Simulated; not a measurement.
# C3H6F2Si: a spread of methods and bases

How do the results and run time of C3H6F2Si respond when the settings are drawn wide?

Program: an electronic-structure code, Gaussian basis. Level of theory: the settings change from run to run. These are calculated values, not measurements.

### 1 The geometry

An earlier PBE0-D4 in a triple-zeta def2 set relaxation fixed the geometry.

SMILES `FC[Si]1(F)CC1`, 12 atoms, charge 0, spin multiplicity 1.

Atoms are counted from 1 here; the program's logs count them from 0.

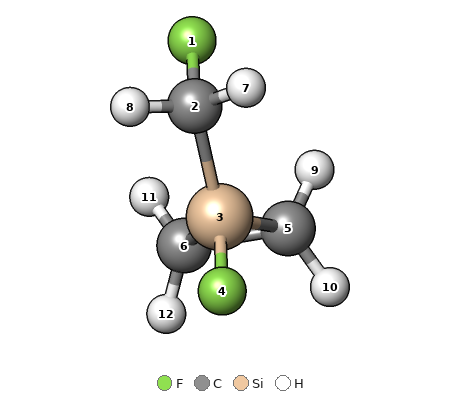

The structure; fluorine green, carbon grey, silicon light orange, hydrogen white; atoms are numbered from 1 in the order of the file.

### 2 revPBE0/ANO-RCC-VTZP

Set apart from the defaults: charge +1, multiplicity 2, atoms shaken by 0.08 Å.

The input, in.yaml:

```yaml
crystal:
  periodic: [false, false, false]
  atoms:
    - {symbol: F, position_ang: [0.590061, -1.766782, 1.447293]}
    - {symbol: C, position_ang: [0.738885, -1.724088, -0.010833]}
    - {symbol: Si, position_ang: [0.141629, -0.105098, -0.713041]}
    - {symbol: F, position_ang: [0.181999, -0.178323, -2.196938]}
    - {symbol: C, position_ang: [0.193487, 1.389285, 0.256002]}
    - {symbol: C, position_ang: [-1.207958, 0.869806, 0.136020]}
    - {symbol: H, position_ang: [1.768986, -1.929817, -0.383238]}
    - {symbol: H, position_ang: [0.201301, -2.653402, -0.400156]}
    - {symbol: H, position_ang: [0.555918, 1.404147, 1.213962]}
    - {symbol: H, position_ang: [0.323229, 2.495095, -0.234226]}
    - {symbol: H, position_ang: [-1.576150, 0.350084, 0.936424]}
    - {symbol: H, position_ang: [-1.967502, 1.239847, -0.272321]}
basis:
  gaussian: {orbitals: ANO-RCC-VTZP}
total_charge: 1
magnetization: {spin_polarized: true, initial_magnetization: 1}
hamiltonian: {xc: {name: revPBE0}}
```

Launch:

```console
> dft run in.yaml --threads 4 --pin off --events-out ev --progress --plain --max-ram 10444MiB
```

Output:

```text
Functional definition: revPBE0
  name "revPBE0"
  cite "Zhang & Yang, Phys. Rev. Lett. 80, 890 (1998) doi:10.1103/PhysRevLett.80.890"
  cite "Adamo & Barone, J. Chem. Phys. 110, 6158 (1999) doi:10.1063/1.478522"
  cite "Perdew, Burke & Ernzerhof, Phys. Rev. Lett. 77, 3865 (1996) doi:10.1103/PhysRevLett.77.3865"
  parameter a = 0.25
  parameter kappa = 1.245
  parameter beta = 0.06672455060314922
  exchange = (1 - a)*pbe_x(kappa = kappa, mu = beta*pi^2/3) + a*exact_x
  correlation = pbe_c(beta = beta)
1808 factors; their error is unknown
mean field evaluation 1: about -16518.9793 eV, gradient 5.9e1 eV
mean field evaluation 2: about -16514.4509 eV, gradient 7.1e1 eV
mean field evaluation 4: about -16531.5628 eV, gradient 3.2e0 eV
mean field evaluation 8: about -16531.6880 eV, gradient 2.1e-1 eV
mean field evaluation 16: about -16531.6882 eV, gradient 6.9e-4 eV
mean field -16531.68823334 eV, -607.5283369944 hartree, gradient 6.4e-5 eV, S^2 0.753801; 0 other end points of the search recorded, 0 dependent functions left out
reference -16531.68829088 eV, -607.5283391089 hartree; 28, 27 occupied and 240, 241 virtual orbitals, 1808 factors
Total energy: -16531.68829088 eV, -607.5283391089 hartree
Relativity: scalar
```

It took 11 s on 4 threads of AMD EPYC 7B13, shared host; peak memory 1.3 GiB.

⟨S²⟩ 0.754.

### 3 LC-wPBE/def2-TZVPP

This run has charge +1, multiplicity 2.

The input, in.yaml:

```yaml
crystal:
  periodic: [false, false, false]
  atoms:
    - {symbol: F, position_ang: [0.621112, -1.756876, 1.378249]}
    - {symbol: C, position_ang: [0.743784, -1.735858, -0.004379]}
    - {symbol: Si, position_ang: [0.102781, -0.086374, -0.644920]}
    - {symbol: F, position_ang: [0.253332, -0.085298, -2.235393]}
    - {symbol: C, position_ang: [0.220451, 1.457591, 0.300962]}
    - {symbol: C, position_ang: [-1.232210, 0.839179, 0.163479]}
    - {symbol: H, position_ang: [1.797025, -1.885312, -0.263437]}
    - {symbol: H, position_ang: [0.174942, -2.575053, -0.417833]}
    - {symbol: H, position_ang: [0.635622, 1.460117, 1.304200]}
    - {symbol: H, position_ang: [0.362947, 2.406018, -0.208198]}
    - {symbol: H, position_ang: [-1.675733, 0.474729, 1.085076]}
    - {symbol: H, position_ang: [-1.926855, 1.432039, -0.423904]}
basis:
  gaussian: {orbitals: def2-TZVPP}
total_charge: 1
magnetization: {spin_polarized: true, initial_magnetization: 1}
hamiltonian: {xc: {name: LC-wPBE}}
output: {forces: true}
```

The command is unchanged.

Output:

```text
Functional definition: LC-wPBE
  name "LC-wPBE"
  cite "Vydrov & Scuseria, J. Chem. Phys. 125, 234109 (2006) doi:10.1063/1.2409292"
  cite "Heyd & Scuseria, J. Chem. Phys. 120, 7274 (2004) doi:10.1063/1.1668634"
  cite "Ernzerhof & Perdew, J. Chem. Phys. 109, 3313 (1998) doi:10.1063/1.476928"
  cite "Perdew, Burke & Ernzerhof, Phys. Rev. Lett. 77, 3865 (1996) doi:10.1103/PhysRevLett.77.3865"
  parent pbe
  parameter omega = 0.4/bohr
  exchange = pbe_x_sr(omega) + exact_x_lr(omega)
  correlation = pbe_c
1494 factors; their error is unknown
463 factors; integrals over basis functions are off by at most 1.8e-5 eV
mean field evaluation 1: about -16499.7720 eV, gradient 5.1e1 eV
mean field evaluation 2: about -16500.7539 eV, gradient 5.3e1 eV
mean field evaluation 4: about -16507.8466 eV, gradient 1.6e0 eV
mean field evaluation 8: about -16507.8656 eV, gradient 8.3e-2 eV
mean field evaluation 16: about -16507.8228 eV, gradient 3.7e-4 eV
mean field evaluation 32: about -16507.7978 eV, gradient 1.4e0 eV
mean field -16507.82283884 eV, -606.6512999233 hartree, gradient 7.1e-6 eV, S^2 0.754900; 2 other end points of the search recorded, 0 dependent functions left out
the calculation of the forces begins
reference -16507.82283885 eV, -606.6512999235 hartree; 28, 27 occupied and 253, 254 virtual orbitals, 1494 factors
Total energy: -16507.82283885 eV, -606.6512999235 hartree
Atom 0 at     0.621112    -1.756876     1.378249 Å, force    -0.053104     0.189620    -0.289654 eV/Å
Atom 1 at     0.743784    -1.735858    -0.004379 Å, force    -0.162224     0.266459     0.505939 eV/Å
Atom 2 at     0.102781    -0.086374    -0.644920 Å, force     2.005487    -4.017790    -3.111468 eV/Å
Atom 3 at     0.253332    -0.085298    -2.235393 Å, force    -0.315161     0.428205     1.399795 eV/Å
Atom 4 at     0.220451     1.457591     0.300962 Å, force    -3.707801     1.489632     1.346884 eV/Å
Atom 5 at    -1.232210     0.839179     0.163479 Å, force     1.243387     3.596654     1.814155 eV/Å
Atom 6 at     1.797025    -1.885312    -0.263437 Å, force    -0.051332     0.093313    -0.124861 eV/Å
Atom 7 at     0.174942    -2.575053    -0.417833 Å, force    -0.011414     0.109196    -0.120715 eV/Å
Atom 8 at     0.635622     1.460117     1.304200 Å, force     0.379168    -0.766037    -0.044310 eV/Å
Atom 9 at     0.362947     2.406018    -0.208198 Å, force     0.195186    -0.291958    -0.660227 eV/Å
Atom 10 at    -1.675733     0.474729     1.085076 Å, force     0.297922    -0.797657    -0.051680 eV/Å
Atom 11 at    -1.926855     1.432039    -0.423904 Å, force     0.179887    -0.299638    -0.663859 eV/Å
Dipole moment:    -0.284171     0.648354     0.088553 e Å
```

Wall time 16 s (4 threads of AMD EPYC 7B13, shared host); peak memory 1.3 GiB.

Largest force 5.463 eV/Å, ⟨S²⟩ 0.755.

### 4 r2SCAN/def2-mTZVP

Set apart from the defaults: the search for lower states set to off.

Edit in.yaml of step 3 so:

```diff
@@ -16,6 +16,5 @@
 basis:
-  gaussian: {orbitals: def2-TZVPP}
-total_charge: 1
-magnetization: {spin_polarized: true, initial_magnetization: 1}
-hamiltonian: {xc: {name: LC-wPBE}}
+  gaussian: {orbitals: def2-mTZVP}
+hamiltonian: {xc: {name: r2SCAN}}
+scf: {lower_state_search: off}
 output: {forces: true}
```

The command is unchanged.

Output:

```text
Functional definition: r2SCAN
  name "r2SCAN"
  cite "Furness, Kaplan, Ning, Perdew & Sun, J. Phys. Chem. Lett. 11, 8208 (2020) doi:10.1021/acs.jpclett.0c02405"
  cite "Furness, Kaplan, Ning, Perdew & Sun, J. Phys. Chem. Lett. 11, 9248 (2020) doi:10.1021/acs.jpclett.0c03077"
  parent r2scan
  parameter k0 = 0.174
  parameter k1 = 0.065
  parameter a1 = 4.9479
  exchange = r2scan_x(k0 = k0, k1 = k1, a1 = a1)
  correlation = r2scan_c
these checks for a lower state are left out or cut short: stability, starts, cluster_reference, orbital_swaps, neighbouring_geometries, increment
1316 factors; their error is unknown
mean field evaluation 1: about -16505.3793 eV, gradient 7.9e1 eV
mean field evaluation 2: about -16487.8385 eV, gradient 1.1e2 eV
mean field evaluation 4: about -16518.8118 eV, gradient 9.6e0 eV
mean field evaluation 8: about -16518.9846 eV, gradient 1.9e-1 eV
mean field evaluation 16: about -16518.9246 eV, gradient 9.5e-4 eV
mean field -16518.92457070 eV, -607.0592810440 hartree, gradient 6.9e-6 eV, S^2 0.000000; 0 other end points of the search recorded, 0 dependent functions left out
the calculation of the forces begins
reference -16518.92458271 eV, -607.0592814855 hartree; 28, 28 occupied and 107, 107 virtual orbitals, 1316 factors
Total energy: -16518.92458271 eV, -607.0592814855 hartree
Atom 0 at     0.621112    -1.756876     1.378249 Å, force    -0.053764     0.002790     0.553088 eV/Å
Atom 1 at     0.743784    -1.735858    -0.004379 Å, force     0.062181    -0.039963    -0.486298 eV/Å
Atom 2 at     0.102781    -0.086374    -0.644920 Å, force     0.042405    -0.144879     0.213797 eV/Å
Atom 3 at     0.253332    -0.085298    -2.235393 Å, force     0.034841     0.017860    -0.446232 eV/Å
Atom 4 at     0.220451     1.457591     0.300962 Å, force     0.076902     0.144998     0.072017 eV/Å
Atom 5 at    -1.232210     0.839179     0.163479 Å, force    -0.168145     0.043192     0.044223 eV/Å
Atom 6 at     1.797025    -1.885312    -0.263437 Å, force     0.045684    -0.048445    -0.009968 eV/Å
Atom 7 at     0.174942    -2.575053    -0.417833 Å, force     0.005667    -0.066745    -0.013428 eV/Å
Atom 8 at     0.635622     1.460117     1.304200 Å, force     0.014302     0.013756     0.047519 eV/Å
Atom 9 at     0.362947     2.406018    -0.208198 Å, force     0.002725     0.048759    -0.007635 eV/Å
Atom 10 at    -1.675733     0.474729     1.085076 Å, force    -0.025931    -0.001395     0.045156 eV/Å
Atom 11 at    -1.926855     1.432039    -0.423904 Å, force    -0.036868     0.030073    -0.012240 eV/Å
Dipole moment:     0.018066    -0.031922    -0.046911 e Å
Checks for a lower state left out: stability, starts, cluster_reference, orbital_swaps, neighbouring_geometries, increment
```

Wall time 1.7 s (4 threads of AMD EPYC 7B13, shared host).

Largest force 0.556 eV/Å, dipole 0.29 D.

### 5 r2SCAN0/def2-TZVPP

Options: D4 dispersion, the search for lower states set to off.

Edit in.yaml of step 4 so:

```diff
@@ -16,5 +16,4 @@
 basis:
-  gaussian: {orbitals: def2-mTZVP}
-hamiltonian: {xc: {name: r2SCAN}}
+  gaussian: {orbitals: def2-TZVPP}
+hamiltonian: {xc: {name: r2SCAN0}, dispersion: d4}
 scf: {lower_state_search: off}
-output: {forces: true}
```

Same command.

Output:

```text
Functional definition: r2SCAN0
  name "r2SCAN0"
  cite "Bursch, Neugebauer, Ehlert & Grimme, J. Chem. Phys. 156, 134105 (2022) doi:10.1063/5.0086040"
  cite "Furness, Kaplan, Ning, Perdew & Sun, J. Phys. Chem. Lett. 11, 8208 (2020) doi:10.1021/acs.jpclett.0c02405"
  cite "Furness, Kaplan, Ning, Perdew & Sun, J. Phys. Chem. Lett. 11, 9248 (2020) doi:10.1021/acs.jpclett.0c03077"
  parent r2scan
  parameter a = 0.25
  parameter k0 = 0.174
  parameter k1 = 0.065
  parameter a1 = 4.9479
  exchange = (1 - a)*r2scan_x(k0 = k0, k1 = k1, a1 = a1) + a*exact_x
  correlation = r2scan_c
these checks for a lower state are left out or cut short: stability, starts, cluster_reference, orbital_swaps, neighbouring_geometries, increment
1497 factors; their error is unknown
mean field evaluation 1: about -16509.5968 eV, gradient 6.6e1 eV
mean field evaluation 2: about -16505.9257 eV, gradient 7.4e1 eV
mean field evaluation 4: about -16518.7015 eV, gradient 3.7e0 eV
mean field evaluation 8: about -16518.7280 eV, gradient 5.1e-2 eV
mean field evaluation 16: about -16518.7523 eV, gradient 8.2e-5 eV
mean field -16518.75225717 eV, -607.0529486386 hartree, gradient 5.7e-6 eV, S^2 0.000000; 0 other end points of the search recorded, 0 dependent functions left out
reference -16518.75226684 eV, -607.0529489939 hartree; 28, 28 occupied and 253, 253 virtual orbitals, 1497 factors
Total energy: -16518.82362263 eV, -607.0555712708 hartree
Checks for a lower state left out: stability, starts, cluster_reference, orbital_swaps, neighbouring_geometries, increment
```

Run time: 3 s. Hardware: 4 threads of AMD EPYC 7B13, shared host; peak memory 0.62 GiB.

### 6 B97M-V/6-31G*

Options: atoms shaken by 0.03 Å, density fitting with cc-pVTZ-jkfit, a grid of angular degree 47.

The input, in.yaml:

```yaml
crystal:
  periodic: [false, false, false]
  atoms:
    - {symbol: F, position_ang: [0.624771, -1.724241, 1.373074]}
    - {symbol: C, position_ang: [0.718846, -1.706682, -0.020884]}
    - {symbol: Si, position_ang: [0.105297, -0.016373, -0.634415]}
    - {symbol: F, position_ang: [0.201910, -0.088044, -2.263001]}
    - {symbol: C, position_ang: [0.259197, 1.448771, 0.269633]}
    - {symbol: C, position_ang: [-1.186527, 0.836199, 0.192102]}
    - {symbol: H, position_ang: [1.729573, -1.910924, -0.343184]}
    - {symbol: H, position_ang: [0.200069, -2.558365, -0.452893]}
    - {symbol: H, position_ang: [0.630073, 1.528917, 1.307178]}
    - {symbol: H, position_ang: [0.289637, 2.411342, -0.186589]}
    - {symbol: H, position_ang: [-1.657022, 0.543405, 1.082979]}
    - {symbol: H, position_ang: [-1.897517, 1.396015, -0.429558]}
basis:
  gaussian: {orbitals: "6-31G*", fitting: {mean_field: cc-pVTZ-jkfit}, final_grid: {core_spheres: 20, valence_spheres: 16, degree: 47}}
hamiltonian: {xc: {name: B97M-V}}
output: {forces: true}
```

The command is unchanged.

Output:

```text
Functional definition: B97M-V
  name "B97M-V"
  cite "Mardirossian & Head-Gordon, J. Chem. Phys. 142, 074111 (2015) doi:10.1063/1.4907719"
  cite "Becke, J. Chem. Phys. 107, 8554 (1997) doi:10.1063/1.475007"
  cite "Vydrov & Van Voorhis, J. Chem. Phys. 133, 244103 (2010) doi:10.1063/1.3521275"
  # Of w^i u^j: cxij and so on, Table III.
  parameter cx00 = 1.000
  parameter cx01 = 1.308
  parameter cx02 = 1.901
  parameter cx10 = 0.416
  parameter cx11 = 3.070
  parameter css00 = 1.000
  parameter css02 = -1.855
  parameter css10 = -5.668
  parameter css32 = -20.497
  parameter css42 = -20.364
  parameter cos00 = 1.000
  parameter cos01 = 1.573
  parameter cos03 = -6.298
  parameter cos10 = 2.535
  parameter cos32 = -6.427
  parameter b = 6.0
  parameter c = 0.01
  gx(w, u) = cx00 + cx01*u + cx02*u^2 + (cx10 + cx11*u)*w
  gss(w, u) = css00 + css02*u^2 + css10*w + (css32*w^3 + css42*w^4)*u^2
  gos(w, u) = cos00 + cos01*u + cos03*u^3 + cos10*w + cos32*w^3*u^2
  exchange = spin_sum(e_x_unif_s*gx(b97_w, b97_u_x))
  correlation = spin_sum(e_c_pw_mod_same_spin*gss(b97_w, b97_u_same))
      + integral(e_c_pw_mod_opposite_spin*gos(b97_w_opposite, b97_u_opposite)) + vv10(b, c)
696 factors; integrals over basis functions are off by at most 1.2e-1 eV
mean field evaluation 1: about -16507.2279 eV, gradient 6.2e1 eV
mean field evaluation 2: about -16499.7218 eV, gradient 8.0e1 eV
mean field evaluation 4: about -16515.5880 eV, gradient 4.4e0 eV
mean field evaluation 8: about -16515.6252 eV, gradient 1.1e-1 eV
mean field evaluation 16: about -16515.6252 eV, gradient 4.5e-5 eV
mean field -16515.62521284 eV, -606.9380318789 hartree, gradient 4.5e-5 eV, S^2 0.000000; 0 other end points of the search recorded, 0 dependent functions left out
the calculation of the forces begins
reference -16515.62525900 eV, -606.9380335755 hartree; 28, 28 occupied and 78, 78 virtual orbitals, 696 factors
Total energy: -16515.62525900 eV, -606.9380335755 hartree
Atom 0 at     0.624771    -1.724241     1.373074 Å, force     0.062345    -0.067122    -0.285777 eV/Å
Atom 1 at     0.718846    -1.706682    -0.020884 Å, force    -0.054604     0.370119    -0.168000 eV/Å
Atom 2 at     0.105297    -0.016373    -0.634415 Å, force     0.796167    -3.550822    -2.087513 eV/Å
Atom 3 at     0.201910    -0.088044    -2.263001 Å, force    -0.037856     0.269072     0.719016 eV/Å
Atom 4 at     0.259197     1.448771     0.269633 Å, force     0.099256     1.918369     2.213985 eV/Å
Atom 5 at    -1.186527     0.836199     0.192102 Å, force    -1.239769     0.988000    -1.132300 eV/Å
Atom 6 at     1.729573    -1.910924    -0.343184 Å, force     0.780316     0.209368     0.245530 eV/Å
Atom 7 at     0.200069    -2.558365    -0.452893 Å, force    -0.695694    -0.052711     0.125579 eV/Å
Atom 8 at     0.630073     1.528917     1.307178 Å, force     0.091037    -0.267510    -0.641880 eV/Å
Atom 9 at     0.289637     2.411342    -0.186589 Å, force     0.283173     0.678365    -0.445931 eV/Å
Atom 10 at    -1.657022     0.543405     1.082979 Å, force    -0.402386    -0.538058     1.258227 eV/Å
Atom 11 at    -1.897517     1.396015    -0.429558 Å, force     0.318015     0.042929     0.199064 eV/Å
Dipole moment:    -0.002192     0.064558     0.006955 e Å
```

Run time: 2.6 s. Hardware: 4 threads of AMD EPYC 7B13, shared host.

Largest force 4.195 eV/Å, dipole 0.31 D.

### 7 B3LYP/6-31++G**

This run has multiplicity 3.

The input, in.yaml:

```yaml
crystal:
  periodic: [false, false, false]
  atoms:
    - {symbol: F, position_ang: [0.621112, -1.756876, 1.378249]}
    - {symbol: C, position_ang: [0.743784, -1.735858, -0.004379]}
    - {symbol: Si, position_ang: [0.102781, -0.086374, -0.644920]}
    - {symbol: F, position_ang: [0.253332, -0.085298, -2.235393]}
    - {symbol: C, position_ang: [0.220451, 1.457591, 0.300962]}
    - {symbol: C, position_ang: [-1.232210, 0.839179, 0.163479]}
    - {symbol: H, position_ang: [1.797025, -1.885312, -0.263437]}
    - {symbol: H, position_ang: [0.174942, -2.575053, -0.417833]}
    - {symbol: H, position_ang: [0.635622, 1.460117, 1.304200]}
    - {symbol: H, position_ang: [0.362947, 2.406018, -0.208198]}
    - {symbol: H, position_ang: [-1.675733, 0.474729, 1.085076]}
    - {symbol: H, position_ang: [-1.926855, 1.432039, -0.423904]}
basis:
  gaussian: {orbitals: "6-31++G**"}
magnetization: {spin_polarized: true, initial_magnetization: 2}
hamiltonian: {xc: {name: B3LYP}}
output: {forces: true}
```

The command is unchanged.

Output:

```text
Functional definition: B3LYP
  name "B3LYP"
  cite "Stephens, Devlin, Chabalowski & Frisch, J. Phys. Chem. 98, 11623 (1994) doi:10.1021/j100096a001"
  cite "Becke, Phys. Rev. A 38, 3098 (1988) doi:10.1103/PhysRevA.38.3098"
  cite "Lee, Yang & Parr, Phys. Rev. B 37, 785 (1988) doi:10.1103/PhysRevB.37.785"
  cite "Vosko, Wilk & Nusair, Can. J. Phys. 58, 1200 (1980) doi:10.1139/p80-159"
  parameter a0 = 0.2
  parameter ax = 0.72
  parameter ac = 0.81
  exchange = (1 - a0 - ax)*slater_x + ax*b88_x + a0*exact_x
  correlation = (1 - ac)*vwn_rpa_c + ac*lyp_c
1346 factors; integrals over basis functions are off by at most 1.5e-3 eV
mean field evaluation 1: about -16498.6350 eV, gradient 5.6e1 eV
mean field evaluation 2: about -16463.2518 eV, gradient 9.1e1 eV
mean field evaluation 4: about -16511.7310 eV, gradient 2.4e1 eV
mean field evaluation 8: about -16515.3630 eV, gradient 7.5e-1 eV
mean field evaluation 16: about -16515.6457 eV, gradient 2.2e-1 eV
mean field evaluation 32: about -16515.6511 eV, gradient 3.4e-4 eV
mean field evaluation 64: about -16515.6420 eV, gradient 4.1e-1 eV
mean field -16515.65108317 eV, -606.9389825961 hartree, gradient 1.3e-5 eV, S^2 2.002756; 10 other end points of the search recorded, 0 dependent functions left out
the calculation of the forces begins
reference -16515.65140844 eV, -606.9389945495 hartree; 29, 27 occupied and 125, 127 virtual orbitals, 1346 factors
Total energy: -16515.65140844 eV, -606.9389945495 hartree
Atom 0 at     0.621112    -1.756876     1.378249 Å, force     0.029123    -0.476809     1.826177 eV/Å
Atom 1 at     0.743784    -1.735858    -0.004379 Å, force    -0.242404     0.660495    -0.412803 eV/Å
Atom 2 at     0.102781    -0.086374    -0.644920 Å, force     1.892440    -3.820224    -2.802772 eV/Å
Atom 3 at     0.253332    -0.085298    -2.235393 Å, force     0.237787    -0.036749    -2.344836 eV/Å
Atom 4 at     0.220451     1.457591     0.300962 Å, force    -3.470693     1.592278     1.821511 eV/Å
Atom 5 at    -1.232210     0.839179     0.163479 Å, force     0.933490     3.465599     2.238935 eV/Å
Atom 6 at     1.797025    -1.885312    -0.263437 Å, force     0.063167     0.096348    -0.121016 eV/Å
Atom 7 at     0.174942    -2.575053    -0.417833 Å, force    -0.092165     0.029250    -0.135532 eV/Å
Atom 8 at     0.635622     1.460117     1.304200 Å, force     0.271034    -0.442223     0.555109 eV/Å
Atom 9 at     0.362947     2.406018    -0.208198 Å, force     0.388049    -0.171296    -0.556890 eV/Å
Atom 10 at    -1.675733     0.474729     1.085076 Å, force     0.043905    -0.536267     0.533749 eV/Å
Atom 11 at    -1.926855     1.432039    -0.423904 Å, force    -0.053733    -0.360402    -0.601631 eV/Å
Dipole moment:    -0.194593     0.371622     0.385169 e Å
```

Run time: 13 s. Hardware: 4 threads of AMD EPYC 7B13, shared host; peak memory 0.63 GiB.

Largest force 5.102 eV/Å, dipole 2.74 D, ⟨S²⟩ 2.003.

(Part 1 of 2 ends here.)
